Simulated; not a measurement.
Run report: Ta$_{12}$H, geometry relaxation (part 1 of 2)

The run: geometry relaxation of Ta$_{12}$H (slab, 13 atoms in the cell). Method and program: DFT PBE, scalar-relativistic, plane waves, PAW, PAW set soft_1, no spin polarisation.

The structure derives from an entry of the Crystallography Open Database. The input holds or restrains some coordinates. Forces given for the steps count only the free coordinates. Figures and captions count atoms from 1; the log counts them from 0 in places.

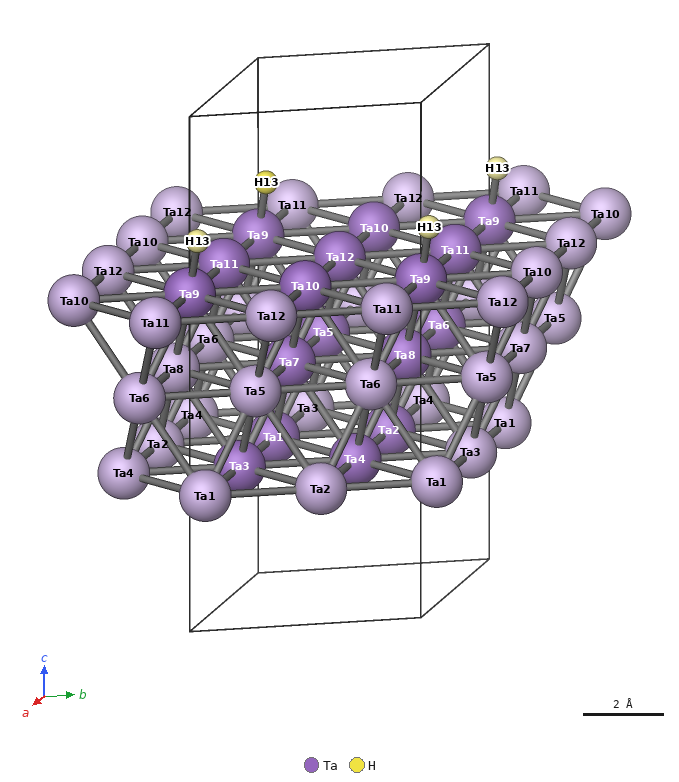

Fig. 1: The input geometry (ball-and-stick view of the cell of the calculation, with the vacuum cut short, seen slightly off an axis; neighbours outside the cell are drawn fainter; atoms are numbered from 1 in the order of the input). An atom can appear more than once, as a periodic image.

## Input
```yaml
crystal:
  lattice:
    - [5.9723607039, 0.0, 0.0]
    - [-2.986180352, 5.1722160902, 0.0]
    - [0.0, 0.0, 20.3075820824]
  atoms:
    - { symbol: Ta, position: [0.3333333333, 0.1666666667, 0.1969707661] }
    - { symbol: Ta, position: [0.3333333333, 0.6666666667, 0.1969707661] }
    - { symbol: Ta, position: [0.8333333333, 0.1666666667, 0.1969707661] }
    - { symbol: Ta, position: [0.8333333333, 0.6666666667, 0.1969707661] }
    - { symbol: Ta, position: [0.1666666667, 0.3333333333, 0.3153261439] }
    - { symbol: Ta, position: [0.1666666667, 0.8333333333, 0.3153261439] }
    - { symbol: Ta, position: [0.6666666667, 0.3333333333, 0.3153261439] }
    - { symbol: Ta, position: [0.6666666667, 0.8333333333, 0.3153261439] }
    - { symbol: Ta, position: [0.0, 0.0, 0.4337090475] }
    - { symbol: Ta, position: [0.0, 0.5, 0.4337090475] }
    - { symbol: Ta, position: [0.5, 0.0, 0.4337090475] }
    - { symbol: Ta, position: [0.5, 0.5, 0.4337090475] }
    - { symbol: H, position: [0.1666666667, 0.0833333333, 0.5118963867] }
basis:
  ecutwfc: 420
kpoints:
  mp_grid: { grid: [6, 6, 1] }
hamiltonian:
  xc: pbe
  pseudopotentials: { kind: paw, paw: { folder: soft_1 } }
scf:
  occupations: { method: gaussian, width: 0.1 }
output:
  forces: true
  eigenvalues: true
relax:
  adjacent_minimum: "off"
  f_tol: 0.025
  max_steps: 16
  constraints:
    - { sites: [0, 1, 2, 3, 4, 5, 6, 7, 8, 9, 10, 11] }
    - { sites: [12], fix: xy }
efield:
  axis: 3
  dipole_correction: true
  ramp_width: 0.04
```

Machine: 4 threads of AMD EPYC 7571, 32 GiB of memory available, shared host.

Command:
```bash
dft run input.yaml --threads 4 --pin off --max-ram 12288MiB --backend cpu --events-out ev --progress --plain --runs-dir out
```

## Output
```
Engine: dft, x86_64-unknown-linux-gnu
Pseudopotentials: kind: paw
Pseudopotential: Ta, paw, valence charge 13, recommended cutoff 420 eV (normal), [file]
Pseudopotential: H, paw, valence charge 1, recommended cutoff 420 eV (normal), [file]
Functional definition: PBE
  parameter kappa = 0.804
  parameter beta = 0.06672455060314922
  exchange = pbe_x(kappa = kappa, mu = beta*pi^2/3)
  correlation = pbe_c(beta = beta)
Crystal: 13 atoms, lattice volume = 627.308 Å³
Basis set: ecut = 420 eV, 12187 PW (Γ), exchange–correlation on 80×80×288 points (8 copies of the dense FFT grid, shifted against one another)
Bands: 95, of which v1, the nominal top of the filled ones, is band 79 counted from 1 (78 counted from 0)
Symmetry: 2 space group operations
Space group: Cm (ITA 8), of the structure as read, at distance tolerance 8.6e-5 Å
k-points: 13 of 36 (time reversal used)
Non-local potential: Ta, projectors of the file, l = 0: 3, l = 1: 2, l = 2: 2, l = 3: 1
Non-local potential: H, projectors of the file, l = 0: 2, l = 1: 1
PAW form: soft (Blöchl's): semilocal exchange-correlation on the pseudo side does not see the compensation charge
PAW one-centre angular grid: Ta, 590 points (default); XC on 64 Gauss nodes
PAW one-centre angular grid: H, 110 points (default); XC on 64 Gauss nodes
Initial density: superposition of atomic densities (neutral atoms: chi_scale 0, normalization atom)
Initial wavefunctions: pseudopotential atomic-orbital guess
Functional: x = pbe(κ = 0.804, μ = 0.2195149727645171), c = pbe(β = 0.06672455060314922)
SCF iter   1: F=—  HF=-119209.501436 eV  |F-HF|=—  |Δ(HF+E_count)|=         —  Δρ=3.84e-2  dr2=6.99e1  ethr=3.10e-3  p=-0.000 e·Å  D=-3.64e-6 V/Å  ΔV_dip=0.00 eV  dr2_dipole=1.81e0  V_vac-E_F(+/−)=6.94/6.94 eV  ⟨swp⟩=9.1  Hψ=5919  notcnv=0
efield: sawtooth ramp at fractional position 0.8344 (placed from the atoms, in the widest stretch of the axis that holds none; the zero of the levels goes with the place), width 0.0400; the density the first Hamiltonian is built on has a dipole p = -0.000 e·Å; the dipole correction subtracts the counter field D = -3.64e-6 V/Å, which shifts the + side's vacuum level by +0.00 eV against the − side's; the planar-averaged density in the ramp window peaks in size at 5.1e-6 e/Å³
preconditioner: auto → LDOS  [metal: Δε(μ)=0.023 eV  Ē_g=3.647 eV  σ=0.100 eV  W_gap=0.13  n_scr=98 (ndim 8)  ℏωp=11.6 eV  f_vac=0.533  D(μ)=16.49/eV (n_scr^D=98)  β→1.0]
SCF iter   2: F=—  HF=-119204.427185 eV  |F-HF|=—  |Δ(HF+E_count)|=    5.07e0  Δρ=2.34e-2  dr2=2.75e1  ethr=3.10e-3  p=-0.186 e·Å  D=-5.36e-2 V/Å  ΔV_dip=1.09 eV  dr2_dipole=3.91e0  V_vac-E_F(+/−)=4.50/3.41 eV  ⟨swp⟩=3.9  Hψ=2860  notcnv=0  defer=59
SCF iter   3: F=—  HF=-119202.893002 eV  |F-HF|=—  |Δ(HF+E_count)|=    1.53e0  Δρ=5.73e-3  dr2=4.63e-1  ethr=3.10e-3  p=-0.023 e·Å  D=-6.61e-3 V/Å  ΔV_dip=0.13 eV  dr2_dipole=1.93e-2  V_vac-E_F(+/−)=5.13/4.99 eV  ⟨swp⟩=3.5  Hψ=2556  notcnv=0  defer=63
SCF iter   4: F=—  HF=-119202.870604 eV  |F-HF|=—  |Δ(HF+E_count)|=   2.24e-2  Δρ=2.16e-3  dr2=1.61e-1  ethr=2.95e-4  p=-0.038 e·Å  D=-1.08e-2 V/Å  ΔV_dip=0.22 eV  dr2_dipole=5.59e-2  V_vac-E_F(+/−)=4.90/4.68 eV  ⟨swp⟩=3.3  Hψ=2497  notcnv=0  defer=63
SCF iter   5: F=—  HF=-119202.865736 eV  |F-HF|=—  |Δ(HF+E_count)|=   4.87e-3  Δρ=8.30e-4  dr2=6.80e-3  ethr=1.02e-4  p=-0.029 e·Å  D=-8.46e-3 V/Å  ΔV_dip=0.17 eV  dr2_dipole=2.77e-4  V_vac-E_F(+/−)=4.81/4.64 eV  ⟨swp⟩=1.4  Hψ=1249  notcnv=0  defer=63
SCF iter   6: F=—  HF=-119202.865945 eV  |F-HF|=—  |Δ(HF+E_count)|=   2.09e-4  Δρ=2.67e-4  dr2=1.07e-3  ethr=4.33e-6  p=-0.031 e·Å  D=-8.81e-3 V/Å  ΔV_dip=0.18 eV  dr2_dipole=3.14e-4  V_vac-E_F(+/−)=4.81/4.63 eV  ⟨swp⟩=2.2  Hψ=2058  notcnv=0  defer=63
SCF iter   7: F=—  HF=-119202.866157 eV  |F-HF|=—  |Δ(HF+E_count)|=   2.11e-4  Δρ=1.22e-4  dr2=2.29e-4  ethr=6.80e-7  p=-0.031 e·Å  D=-9.01e-3 V/Å  ΔV_dip=0.18 eV  dr2_dipole=2.87e-5  V_vac-E_F(+/−)=4.80/4.62 eV  ⟨swp⟩=2.0  Hψ=1547  notcnv=0  defer=63
SCF iter   8: F=-119202.866166 eV  HF=-119202.866169 eV  |F-HF|=2.41e-6  |Δ(HF+E_count)|=   1.20e-5  Δρ=3.54e-5  dr2=1.38e-5  ethr=9.95e-9  p=-0.032 e·Å  D=-9.34e-3 V/Å  ΔV_dip=0.19 eV  dr2_dipole=6.11e-7  V_vac-E_F(+/−)=4.80/4.61 eV  ⟨swp⟩=15.8  Hψ=7117  notcnv=0
SCF 1 converged in 8 iterations: F = -119202.866166 eV  dr2 = 1.38e-5
  greatest PAW one-centre occupation: 0.999 electrons in one spin orbital (limit 2), on the Ta atom at site 6 (counted from 0), in its partial waves of l = 0
relax step   1: F+E_penalty+E_count = -119202.86616638 eV  Δ(F+E_penalty+E_count) = +0.000e0 eV  max|allowed force component| = 1.909e-1 eV/Å  Δτ_max = 0.0000 Å  (8 SCF iters, dr2 threshold 1.56e-5 eV, accepted)
Initial density: handed on by an earlier stage of this run
Initial wavefunctions: those handed on with the density
iter 1 solved again at ethr=8.00e-6 eV; its pass at ethr=3.10e-3 eV (dr2=1.26e-2 eV) is discarded
SCF iter   1: F=—  HF=-119202.867805 eV  |F-HF|=—  |Δ(HF+E_count)|=         —  Δρ=8.41e-4  dr2=1.23e-2  ethr=8.00e-6  p=-0.032 e·Å  D=-9.34e-3 V/Å  ΔV_dip=0.19 eV  dr2_dipole=2.01e-3  V_vac-E_F(+/−)=4.80/4.61 eV  ⟨swp⟩=2.0  Hψ=3166  notcnv=0  defer=11
efield: sawtooth ramp at fractional position 0.8344 (handed on by an earlier solve), width 0.0400; the density the first Hamiltonian is built on has a dipole p = -0.032 e·Å; the dipole correction subtracts the counter field D = -9.34e-3 V/Å, which shifts the + side's vacuum level by +0.19 eV against the − side's; the planar-averaged density in the ramp window peaks in size at 6.2e-6 e/Å³
preconditioner: auto → LDOS  [metal: Δε(μ)=0.008 eV  Ē_g=3.259 eV  σ=0.100 eV  W_gap=0.04  n_scr=98 (ndim 8)  ℏωp=11.6 eV  f_vac=0.543  D(μ)=18.29/eV (n_scr^D=122)  β→1.0]
SCF iter   2: F=—  HF=-119202.866713 eV  |F-HF|=—  |Δ(HF+E_count)|=   1.09e-3  Δρ=2.81e-4  dr2=1.32e-3  ethr=7.81e-6  p=-0.036 e·Å  D=-1.05e-2 V/Å  ΔV_dip=0.21 eV  dr2_dipole=2.34e-4  V_vac-E_F(+/−)=4.82/4.61 eV  ⟨swp⟩=2.0  Hψ=1548  notcnv=0  defer=11
SCF iter   3: F=—  HF=-119202.867260 eV  |F-HF|=—  |Δ(HF+E_count)|=   5.47e-4  Δρ=8.21e-5  dr2=1.09e-4  ethr=8.38e-7  p=-0.036 e·Å  D=-1.04e-2 V/Å  ΔV_dip=0.21 eV  dr2_dipole=1.90e-6  V_vac-E_F(+/−)=4.82/4.61 eV  ⟨swp⟩=2.7  Hψ=2119  notcnv=0  defer=11
SCF iter   4: F=—  HF=-119202.867255 eV  |F-HF|=—  |Δ(HF+E_count)|=   4.41e-6  Δρ=1.90e-5  dr2=5.66e-6  ethr=6.91e-8  p=-0.037 e·Å  D=-1.05e-2 V/Å  ΔV_dip=0.21 eV  dr2_dipole=4.53e-7  V_vac-E_F(+/−)=4.82/4.61 eV  ⟨swp⟩=3.1  Hψ=2040  notcnv=0  defer=11
SCF iter   5: F=-119202.867257 eV  HF=-119202.867257 eV  |F-HF|=4.10e-7  |Δ(HF+E_count)|=   1.59e-6  Δρ=6.35e-6  dr2=2.33e-7  ethr=1.45e-9  p=-0.037 e·Å  D=-1.06e-2 V/Å  ΔV_dip=0.21 eV  dr2_dipole=1.74e-9  V_vac-E_F(+/−)=4.82/4.60 eV  ⟨swp⟩=12.8  Hψ=5117  notcnv=0
SCF 2 converged in 5 iterations: F = -119202.867257 eV  dr2 = 2.33e-7
relax step   2: F+E_penalty+E_count = -119202.86725710 eV  Δ(F+E_penalty+E_count) = -1.091e-3 eV  max|allowed force component| = 1.325e-1 eV/Å  Δτ_max = 0.0416 Å  (5 SCF iters, dr2 threshold 2.28e-6 eV, accepted)
SCF iter   1: F=—  HF=-119202.868120 eV  |F-HF|=—  |Δ(HF+E_count)|=         —  Δρ=3.74e-4  dr2=2.34e-3  ethr=1.56e-5  p=-0.037 e·Å  D=-1.06e-2 V/Å  ΔV_dip=0.21 eV  dr2_dipole=3.75e-4  V_vac-E_F(+/−)=4.82/4.61 eV  ⟨swp⟩=2.0  Hψ=1880  notcnv=0
efield: sawtooth ramp at fractional position 0.8344 (handed on by an earlier solve), width 0.0400; the density the first Hamiltonian is built on has a dipole p = -0.037 e·Å; the dipole correction subtracts the counter field D = -1.06e-2 V/Å, which shifts the + side's vacuum level by +0.21 eV against the − side's; the planar-averaged density in the ramp window peaks in size at 6.1e-6 e/Å³
preconditioner: auto → LDOS  [metal: Δε(μ)=0.011 eV  Ē_g=3.261 eV  σ=0.100 eV  W_gap=0.06  n_scr=98 (ndim 8)  ℏωp=11.6 eV  f_vac=0.543  D(μ)=18.39/eV (n_scr^D=134)  β→1.0]
SCF iter   2: F=—  HF=-119202.867910 eV  |F-HF|=—  |Δ(HF+E_count)|=   2.10e-4  Δρ=1.27e-4  dr2=2.57e-4  ethr=1.49e-6  p=-0.035 e·Å  D=-1.01e-2 V/Å  ΔV_dip=0.20 eV  dr2_dipole=4.06e-5  V_vac-E_F(+/−)=4.81/4.61 eV  ⟨swp⟩=2.0  Hψ=1806  notcnv=0
SCF iter   3: F=—  HF=-119202.868436 eV  |F-HF|=—  |Δ(HF+E_count)|=   5.26e-4  Δρ=3.55e-5  dr2=1.99e-5  ethr=1.64e-7  p=-0.035 e·Å  D=-1.01e-2 V/Å  ΔV_dip=0.21 eV  dr2_dipole=4.33e-7  V_vac-E_F(+/−)=4.81/4.61 eV  ⟨swp⟩=2.9  Hψ=2132  notcnv=0
SCF iter   4: F=-119202.868434 eV  HF=-119202.868434 eV  |F-HF|=2.27e-7  |Δ(HF+E_count)|=   1.55e-6  Δρ=8.14e-6  dr2=9.76e-7  ethr=6.99e-10  p=-0.035 e·Å  D=-1.01e-2 V/Å  ΔV_dip=0.21 eV  dr2_dipole=7.54e-8  V_vac-E_F(+/−)=4.81/4.61 eV  ⟨swp⟩=10.4  Hψ=6408  notcnv=0
SCF 3 converged in 4 iterations: F = -119202.868434 eV  dr2 = 9.76e-7
relax step   3: F+E_penalty+E_count = -119202.86843396 eV  Δ(F+E_penalty+E_count) = -1.177e-3 eV  max|allowed force component| = 7.102e-3 eV/Å  Δτ_max = 0.0186 Å  (4 SCF iters, dr2 threshold 1.10e-6 eV, accepted)
iter 1 solved again at ethr=6.16e-10 eV; its pass at ethr=3.10e-3 eV (dr2=9.67e-7 eV) is discarded
SCF iter   1: F=—  HF=-119202.868428 eV  |F-HF|=—  |Δ(HF+E_count)|=         —  Δρ=8.13e-6  dr2=9.67e-7  ethr=6.16e-10  p=-0.035 e·Å  D=-1.01e-2 V/Å  ΔV_dip=0.21 eV  dr2_dipole=7.29e-8  V_vac-E_F(+/−)=4.81/4.61 eV  ⟨swp⟩=1.0  Hψ=2964  notcnv=0
efield: sawtooth ramp at fractional position 0.8344 (handed on by an earlier solve), width 0.0400; the density the first Hamiltonian is built on has a dipole p = -0.035 e·Å; the dipole correction subtracts the counter field D = -1.01e-2 V/Å, which shifts the + side's vacuum level by +0.21 eV against the − side's; the planar-averaged density in the ramp window peaks in size at 6.1e-6 e/Å³
preconditioner: auto → LDOS  [metal: Δε(μ)=0.010 eV  Ē_g=3.261 eV  σ=0.100 eV  W_gap=0.05  n_scr=98 (ndim 8)  ℏωp=11.6 eV  f_vac=0.543  D(μ)=18.36/eV (n_scr^D=134)  β→1.0]
SCF iter   2: F=—  HF=-119202.868435 eV  |F-HF|=—  |Δ(HF+E_count)|=   6.93e-6  Δρ=5.28e-6  dr2=4.23e-7  ethr=6.16e-10  p=-0.035 e·Å  D=-1.01e-2 V/Å  ΔV_dip=0.20 eV  dr2_dipole=6.70e-9  V_vac-E_F(+/−)=4.81/4.61 eV  ⟨swp⟩=2.0  Hψ=2045  notcnv=0
SCF iter   3: F=-119202.868435 eV  HF=-119202.868435 eV  |F-HF|=1.58e-8  |Δ(HF+E_count)|=   1.11e-7  Δρ=1.57e-6  dr2=2.85e-8  ethr=6.37e-11  p=-0.035 e·Å  D=-1.01e-2 V/Å  ΔV_dip=0.20 eV  dr2_dipole=5.22e-10  V_vac-E_F(+/−)=4.81/4.61 eV  ⟨swp⟩=3.5  Hψ=4979  notcnv=0
SCF 4 converged in 3 iterations: F = -119202.868435 eV  dr2 = 2.85e-8
relax step   4: F+E_penalty+E_count = -119202.86843463 eV  Δ(F+E_penalty+E_count) = -6.757e-7 eV  max|allowed force component| = 7.222e-3 eV/Å  Δτ_max = 0.0000 Å  (3 SCF iters, accepted)
```

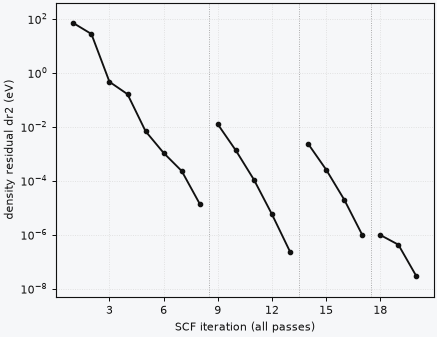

Fig. 2: Convergence of the self-consistent field: density residual dr2 against the SCF iteration. The dotted lines part the SCF passes of the relaxation: geometry steps, rejected trials and re-solves on a re-selected basis. The passes take 8, 5, 4 and 3 iterations.

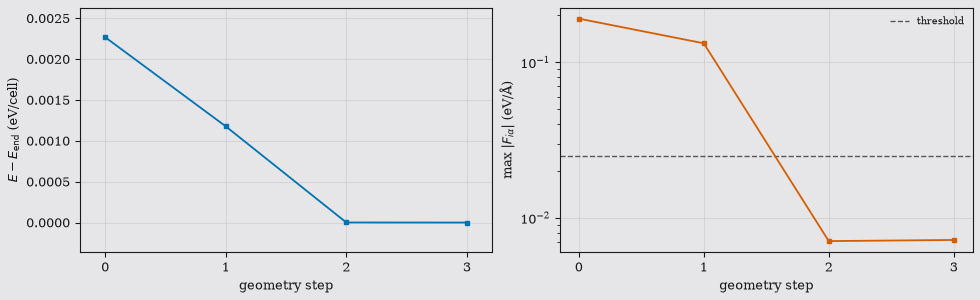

Fig. 3: Progress of the restrained relaxation, step by step (the first geometry is step 0 here and step 1 in the log).

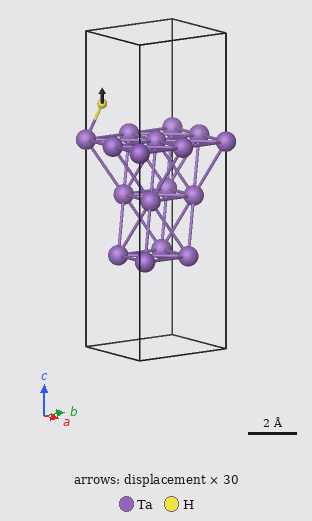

Fig. 4: The starting structure with the displacements as black arrows, magnified 30 times (ball-and-stick view of the cell of the calculation, with the vacuum cut short, seen slightly off an axis). After 3 geometry steps the energy has fallen by 2.3 meV per cell of the calculation. The largest force component goes from 0.19 to 0.0072 eV/Å. The largest move is that of H13, 0.023 Å. Ta stays in place. The lattice vectors keep their values. Distances before and after: Ta9–H13 1.807 → 1.827 Å. (Atoms are counted from 1 in the order of the input.)

```
SCF converged after 3 iterations
Free energy (F): -119202.868435 eV
Harris-Foulkes:  -119202.868435 eV  (|F-HF|=1.58e-8)
Internal energy: -119202.776645 eV  (E = F + TS)
E sigma→0 (E₀):  -119202.822540 eV
Entropy (-TS):   -0.091789 eV (-7.061 meV/atom)
Fermi energy:    3.639482 eV
Dipole field:    D = -0.010108 V/Å  (p = -0.035041 e·Å, saw-weighted, corrected)
Work function:   Φ+ = 4.8101 eV   Φ− = 4.6048 eV
Levels:          The Fermi level and band energies are counted from a zero that moves with the ramp; work functions are not
```

The PBE relaxation behind this (13 atoms in its input) needed 2.3 min of wall time on 4 threads of AMD EPYC 7571. The machine was shared with other jobs. The program was a development build.
